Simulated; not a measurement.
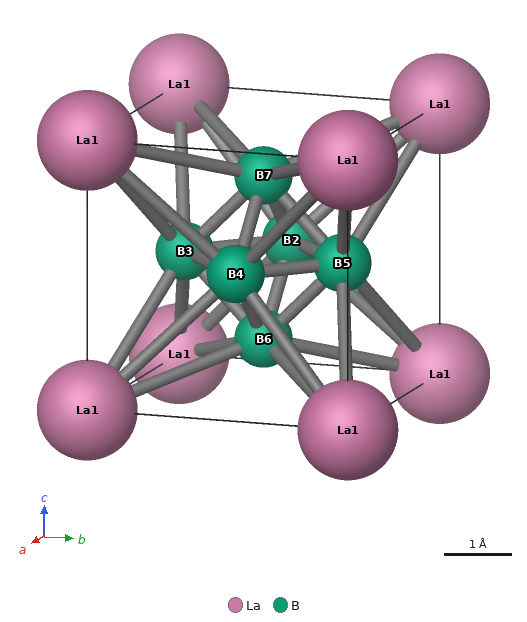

*The structure as given in the input (ball-and-stick view of the cell of the calculation, seen slightly off an axis; atoms are numbered from 1 in the order of the input).*

LaB₆: single-point calculation

The run: single-point calculation of LaB₆ (Pm-3m, 7 atoms in the cell). Method and program: DFT PBE, spin-orbit coupling, plane waves, PAW; levels and slopes on a dense k mesh at the converged density.

The structure derives from an entry of the Crystallography Open Database. Figures and captions count atoms from 1; the log counts them from 0 in places.

## Input file
```yaml
crystal:
  lattice:
    - [4.157, 0.0, 0.0]
    - [0.0, 4.157, 0.0]
    - [0.0, 0.0, 4.157]
  atoms:
    - { symbol: La, position: [0.0, 0.0, 0.0] }
    - { symbol: B, position: [0.1975, 0.5, 0.5] }
    - { symbol: B, position: [0.5, 0.1975, 0.5] }
    - { symbol: B, position: [0.8025, 0.5, 0.5] }
    - { symbol: B, position: [0.5, 0.8025, 0.5] }
    - { symbol: B, position: [0.5, 0.5, 0.1975] }
    - { symbol: B, position: [0.5, 0.5, 0.8025] }
basis:
  ecutwfc: 420
kpoints:
  mp_grid: { grid: [10, 10, 10] }
hamiltonian:
  xc: pbe
scf:
  occupations: { method: gaussian, width: 0.05 }
output:
  forces: true
  eigenvalues: true
  eigenstates:
    nscf_kmesh: { grid: [32, 32, 32] }
    top_band: c12
    de_dk: true
    localisation: true
  stress: true
checkpoint:
  write: ck
  compress: false
  write_wavefunctions: false
  write_every: 100000
magnetization:
  noncollinear: true
  spin_orbit: true
```

Machine: 2 threads of Arm Neoverse N1, 54 GiB of memory available, shared host.

Launched with:
```bash
dft run input.yaml --threads 2 --pin off --max-ram 5120MiB --backend cpu --events-out ev --progress --plain --runs-dir out
```

## The program's output
```
Engine: dft, aarch64-unknown-linux-gnu
Pseudopotentials: kind: paw_fr
Pseudopotential: La, paw_fr, valence charge 11, recommended cutoff 420 eV (normal), La.paw#standard-fr
Pseudopotential: B, paw_fr, valence charge 3, recommended cutoff 420 eV (normal), B.paw#standard-fr
Functional definition: PBE
  parameter kappa = 0.804
  parameter beta = 0.06672455060314922
  exchange = pbe_x(kappa = kappa, mu = beta*pi^2/3)
  correlation = pbe_c(beta = beta)
non-collinear run that drives no moment, with spin-orbit: no starting moment large enough to seed its density (crystal.atoms[].spin), no starting occupations that ask for one, no magnetisation constraint and no magnetic field, so the semilocal B_xc is pinned to zero
Crystal: 7 atoms, lattice volume = 71.836 Å³
Basis set: ecut = 420 eV, 1365 PW (Γ), exchange–correlation on 60×60×60 points (8 copies of the dense FFT grid, shifted against one another)
Bands: 44, of which v1, the nominal top of the filled ones, is band 29 counted from 1 (28 counted from 0)
Symmetry: 48 space group operations + 48 with time reversal
Magnetic group: BNS 221.93 (UNI 1595), of the structure as read, at distance tolerance 4.2e-5 Å
k-points: 56 of 1000
Projection manifold: j_resolved (fully-relativistic pseudo-atomic orbitals)
Non-local potential: La, projectors of the file, l = 0: 3, l = 1: 4, l = 2: 4, l = 3: 6
Non-local potential: B, projectors of the file, l = 0: 2, l = 1: 4, l = 2: 2
PAW form: soft (Blöchl's): semilocal exchange-correlation on the pseudo side does not see the compensation charge
PAW one-centre angular grid: La, 590 points (default); XC on 64 Gauss nodes
PAW one-centre angular grid: B, 110 points (default); XC on 64 Gauss nodes
Initial density: superposition of atomic densities (chi_scale 0.1, normalization cell, long waves kept (reshape's long-wave potential 0.00 eV rms))
Initial wavefunctions: pseudopotential atomic-orbital guess
Functional: x = pbe(κ = 0.804, μ = 0.2195149727645171), c = pbe(β = 0.06672455060314922)
SCF iter   1: F=—  HF=-7197.215485 eV  |F-HF|=—  |Δ(HF+E_count)|=         —  Δρ=7.18e-2  dr2=7.04e0  dr2_m=0.00e0 (ungated)  ethr=3.10e-3  |M|=0.00e0 ∫|m|=0.00e0 μB  |m|>n=0.0e0 m-floor=0.0e0 τ_xc=0.0e0  β_m=0.30  ⟨swp⟩=5.0  Hψ=7144  notcnv=0  defer=20
preconditioner: auto → Kerker (q_TF=auto, 2.345 Å⁻¹)  [metal: Δε(μ)=0.004 eV  Ē_g=11.906 eV  σ=0.050 eV  W_gap=0.04  n_scr=18 (ndim 8)  ℏωp=22.8 eV  f_vac=0.000  D(μ)=1.18/eV (n_scr^D=6)]
spin=Noncollinear: Kerker preconditioning applied to the charge; magnetization (m_x, m_y, m_z) channels mix plain (no charge-response kernel on spin).
SCF iter   2: F=—  HF=-7196.115030 eV  |F-HF|=—  |Δ(HF+E_count)|=    1.10e0  Δρ=5.30e-2  dr2=4.01e0  dr2_m=0.00e0 (ungated)  ethr=3.10e-3  |M|=0.00e0 ∫|m|=0.00e0 μB  |m|>n=0.0e0 m-floor=0.0e0 τ_xc=0.0e0  β_m=0.65  ⟨swp⟩=3.2  Hψ=2088  notcnv=0  defer=556
preconditioner: auto → Resta (q_TF=auto, 2.345 Å⁻¹)  ε∞=4.9  [insulator: Δε(μ)=0.055 eV  Ē_g=11.507 eV  σ=0.050 eV  W_gap=0.54  n_scr=18 (ndim 8)  ℏωp=22.8 eV  f_vac=0.000  D(μ)=0.94/eV (n_scr^D=6)  ε∞_Penn≈4.9]
spin=Noncollinear: Resta preconditioning applied to the charge; magnetization (m_x, m_y, m_z) channels mix plain (no charge-response kernel on spin).
SCF iter   3: F=—  HF=-7194.804177 eV  |F-HF|=—  |Δ(HF+E_count)|=    1.31e0  Δρ=7.11e-3  dr2=3.28e-2  dr2_m=0.00e0 (ungated)  ethr=3.10e-3  |M|=0.00e0 ∫|m|=0.00e0 μB  |m|>n=0.0e0 m-floor=0.0e0 τ_xc=0.0e0  β_m=0.82  ⟨swp⟩=5.7  Hψ=2613  notcnv=0  defer=550
SCF iter   4: F=—  HF=-7194.801512 eV  |F-HF|=—  |Δ(HF+E_count)|=   2.66e-3  Δρ=3.75e-3  dr2=2.00e-2  dr2_m=0.00e0 (ungated)  ethr=1.13e-4  |M|=0.00e0 ∫|m|=0.00e0 μB  |m|>n=0.0e0 m-floor=0.0e0 τ_xc=0.0e0  β_m=0.69  ⟨swp⟩=3.9  Hψ=2646  notcnv=0  defer=532
SCF iter   5: F=—  HF=-7194.796658 eV  |F-HF|=—  |Δ(HF+E_count)|=   4.85e-3  Δρ=1.18e-3  dr2=1.48e-3  dr2_m=0.00e0 (ungated)  ethr=6.88e-5  |M|=0.00e0 ∫|m|=0.00e0 μB  |m|>n=0.0e0 m-floor=0.0e0 τ_xc=0.0e0  β_m=0.84  ⟨swp⟩=4.0  Hψ=2031  notcnv=0  defer=532
SCF iter   6: F=—  HF=-7194.796579 eV  |F-HF|=—  |Δ(HF+E_count)|=   7.92e-5  Δρ=1.41e-4  dr2=1.55e-5  dr2_m=0.00e0 (ungated)  ethr=5.09e-6  |M|=0.00e0 ∫|m|=0.00e0 μB  |m|>n=0.0e0 m-floor=0.0e0 τ_xc=0.0e0  β_m=0.92  ⟨swp⟩=2.3  Hψ=1863  notcnv=0  defer=532
SCF iter   7: F=—  HF=-7194.796589 eV  |F-HF|=—  |Δ(HF+E_count)|=   1.02e-5  Δρ=2.17e-5  dr2=5.35e-7  dr2_m=0.00e0 (ungated)  ethr=5.33e-8  |M|=0.00e0 ∫|m|=0.00e0 μB  |m|>n=0.0e0 m-floor=0.0e0 τ_xc=0.0e0  β_m=0.96  ⟨swp⟩=2.2  Hψ=1664  notcnv=0  defer=532
SCF iter   8: F=—  HF=-7194.796589 eV  |F-HF|=—  |Δ(HF+E_count)|=   1.52e-7  Δρ=3.89e-6  dr2=1.23e-8  dr2_m=0.00e0 (ungated)  ethr=1.84e-9  |M|=0.00e0 ∫|m|=0.00e0 μB  |m|>n=0.0e0 m-floor=0.0e0 τ_xc=0.0e0  β_m=0.98  ⟨swp⟩=2.0  Hψ=1885  notcnv=0  defer=532
SCF iter   9: F=—  HF=-7194.796589 eV  |F-HF|=—  |Δ(HF+E_count)|=  3.78e-10  Δρ=4.51e-7  dr2=1.75e-10  dr2_m=0.00e0 (ungated)  ethr=4.26e-11  |M|=0.00e0 ∫|m|=0.00e0 μB  |m|>n=0.0e0 m-floor=0.0e0 τ_xc=0.0e0  β_m=0.99  ⟨swp⟩=2.2  Hψ=1692  notcnv=0  defer=532
SCF iter  10: F=-7194.796589 eV  HF=-7194.796589 eV  |F-HF|=0.00e0  |Δ(HF+E_count)|=  9.09e-13  Δρ=6.14e-8  dr2=3.10e-12  dr2_m=0.00e0 (ungated)  ethr=1.00e-12  |M|=0.00e0 ∫|m|=0.00e0 μB  |m|>n=0.0e0 m-floor=0.0e0 τ_xc=0.0e0  ⟨swp⟩=15.2  Hψ=8628  notcnv=0
SCF 1 converged in 10 iterations: F = -7194.796589 eV  dr2 = 3.10e-12
  greatest PAW one-centre occupation: 0.970 electrons in one spin orbital (limit 2), on the La atom at site 0 (counted from 0), in its partial waves of l = 0
```

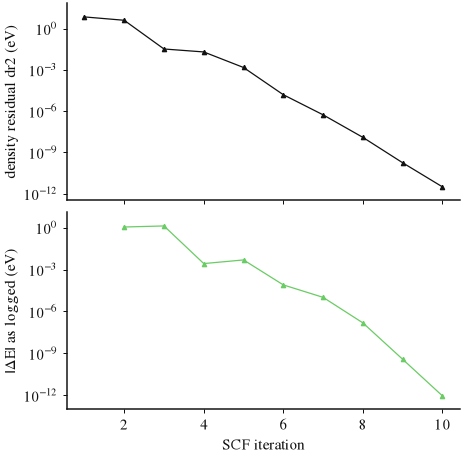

*Convergence of the self-consistent field: density residual dr2 and size of the energy change against the SCF iteration.*

The residual falls at every step.

```
NSCF: frozen V_eff on 969 k-points
SCF converged after 10 iterations
Magnetization: |M| = 0.0000 μB,  M = (+0.0000, +0.0000, +0.0000) μB
Absolute magnetization: 0.0000 μB (∫|m|)
  site 0: m = (+0.0000, +0.0000, +0.0000) μB, |m| = 0.0000 μB  (R = 1.26 Å)
  site 1: m = (+0.0000, +0.0000, +0.0000) μB, |m| = 0.0000 μB  (R = 0.68 Å)
  site 2: m = (+0.0000, +0.0000, +0.0000) μB, |m| = 0.0000 μB  (R = 0.68 Å)
  site 3: m = (+0.0000, +0.0000, +0.0000) μB, |m| = 0.0000 μB  (R = 0.68 Å)
  site 4: m = (+0.0000, +0.0000, +0.0000) μB, |m| = 0.0000 μB  (R = 0.68 Å)
  site 5: m = (+0.0000, +0.0000, +0.0000) μB, |m| = 0.0000 μB  (R = 0.68 Å)
  site 6: m = (+0.0000, +0.0000, +0.0000) μB, |m| = 0.0000 μB  (R = 0.68 Å)
Free energy (F): -7194.796589 eV
Harris-Foulkes:  -7194.796589 eV  (|F-HF|=0.00e0)
Internal energy: -7194.795142 eV  (E = F + TS)
E sigma→0 (E₀):  -7194.795866 eV
Entropy (-TS):   -0.001448 eV (-0.207 meV/atom)
Fermi energy:    12.088873 eV
--- Per-component energies (eV) ---
  E_band       = 47.901938
  E_kinetic    = 491.462529
  E_local      = -383.946425  (includes V_loc(G=0)·N_el)
  E_nonlocal   = 165.946275
  E_hartree    = 118.081625
  E_xc         = -334.808236
  E_vxc        = -379.928173  (∫ρ·V_xc dr)
  E_paw        = -5894.792013  (= ΣΔE_a)
  E_vpaw       = -81.795473  (= ΣTr[D̂ρ^β])
  E_aug_tail   = -0.000017  (compensation charges beyond the density's cutoff)
  E_ewald      = -1356.738879
  E_smearing   = -0.001448  (= −TS)
  E_closure    = 0.000000  (closes the sum)
  Σ components = -7194.796589   (vs F -7194.796589, Δ=0.00e0)
--- Forces (eV/Å), atoms counted from 1 ---
  atom   1  La    -0.00000000     0.00000000    -0.00000000
  atom   2  B      0.60666979     0.00000000     0.00000000
  atom   3  B     -0.00000000     0.60666979     0.00000000
  atom   4  B     -0.60666979    -0.00000000     0.00000000
  atom   5  B      0.00000000    -0.60666979    -0.00000000
  atom   6  B      0.00000000    -0.00000000     0.60666979
  atom   7  B      0.00000000    -0.00000000    -0.60666979
  max |Σ_I F_I| component: 1.10e-16 eV/Å
--- Stress (GPa, compression-positive) ---
       -0.640045      -0.000000       0.000000
        0.000000      -0.640045       0.000000
        0.000000       0.000000      -0.640045
  P = ⅓ Tr σ = -0.6400 GPa (-6.400 kbar)
--- Band table (eV; the first three rows and the last of 56) ---
  k-point 0: bands = ["-20.9046", "-20.9046", "-6.3314", "-6.3314", "-3.9505", "-3.9505", "-3.9505", "-3.9505", "-3.2826", "-3.2826", "4.2527", "4.2527", "4.5540", "4.5540", "4.6990", "4.6990", "4.6990", "4.6990", "5.0595", "5.0595", "5.0595", "5.0595", "10.3341", "10.3341", "10.3341", "10.3341", "10.3525", "10.3525", "12.2489", "12.2489", "12.2649", "12.2649", "12.2649", "12.2649", "13.5869", "13.5869", "13.5869", "13.5869", "13.9179", "13.9179", "14.0357", "14.0357", "14.0357", "14.0357"]
  k-point 1: bands = ["-20.9023", "-20.9023", "-6.3454", "-6.3454", "-4.0685", "-4.0685", "-3.9412", "-3.9412", "-3.1367", "-3.1367", "3.6342", "3.6342", "4.5783", "4.5783", "4.6900", "4.6900", "4.6943", "4.6943", "5.0985", "5.0985", "5.7987", "5.7987", "10.0187", "10.0187", "10.0351", "10.0351", "10.3731", "10.3731", "11.7788", "11.7788", "12.6047", "12.6047", "12.6092", "12.6092", "13.6168", "13.6168", "13.8140", "13.8140", "13.9433", "13.9433", "14.0631", "14.0631", "14.1003", "14.1003"]
  k-point 2: bands = ["-20.8962", "-20.8962", "-6.3842", "-6.3842", "-4.2684", "-4.2684", "-3.9169", "-3.9169", "-2.8532", "-2.8532", "2.8198", "2.8198", "4.5867", "4.5867", "4.6634", "4.6634", "4.8522", "4.8522", "5.2070", "5.2070", "6.8277", "6.8277", "9.4739", "9.4739", "9.5056", "9.5056", "10.4622", "10.4622", "10.9833", "10.9833", "13.1503", "13.1503", "13.1671", "13.1671", "13.6594", "13.6594", "13.9434", "13.9434", "14.0005", "14.0005", "14.1581", "14.1581", "14.2221", "14.2221"]
  k-point 55: bands = ["-20.8340", "-20.8340", "-6.5463", "-6.5463", "-4.2636", "-4.2636", "-4.2636", "-4.2636", "-2.3756", "-2.3756", "2.0881", "2.0881", "2.0881", "2.0881", "2.0917", "2.0917", "7.1772", "7.1772", "7.5324", "7.5324", "7.5324", "7.5324", "9.7231", "9.7231", "9.7231", "9.7231", "9.7259", "9.7259", "13.5502", "13.5502", "13.7105", "13.7105", "13.7105", "13.7105", "13.8543", "13.8543", "13.9564", "13.9564", "13.9564", "13.9564", "13.9739", "13.9739", "16.3637", "16.3637"]
--- Fermi surface from the table of eigenstates, both spin states counted (twice the sheets' area in a run without spin) ---
  How far the three rows differ hints at the mesh's error and does not bound it.
  reading                E - E_F (eV)   area (Å⁻²)  resistivity times mean free path along x, y, z (Ω·m²), under one mean free path over the surface
  by tetrahedra               -0.0156       18.344  1.6665e-15  1.6665e-15  1.6665e-15
  by the states' slopes       -0.0089       17.415  1.7555e-15  1.7555e-15  1.7555e-15
  on every second point       -0.0272       17.963  1.7019e-15  1.7019e-15  1.7019e-15
```

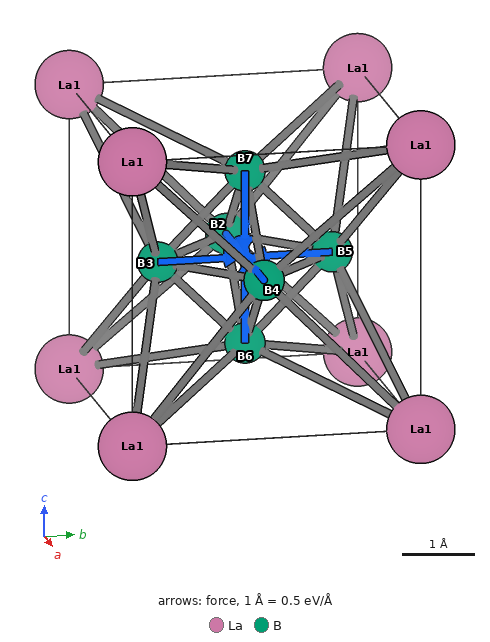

*Forces on the atoms as blue arrows (ball-and-stick view of the cell of the calculation, seen slightly off an axis; atoms are numbered from 1 in the order of the input).*

The largest act on all 6 B atoms (0.61 eV/Å). The geometry is not a stationary point of this energy.

## Results in brief

```csv
quantity,value
outcome,converged
space group (tolerance 0.01 Å),Pm-3m (221)
electrons treated,29
free energy,−7194.7966 eV
Fermi energy,12.089 eV
net moment of the cell,0.00 μB
integrated absolute moment,0.00 μB
pressure,−0.64 GPa
largest force (length of the vector),0.607 eV/Å
wall time,14 min (CPU time 29 min)
peak memory,2.4 GiB
```
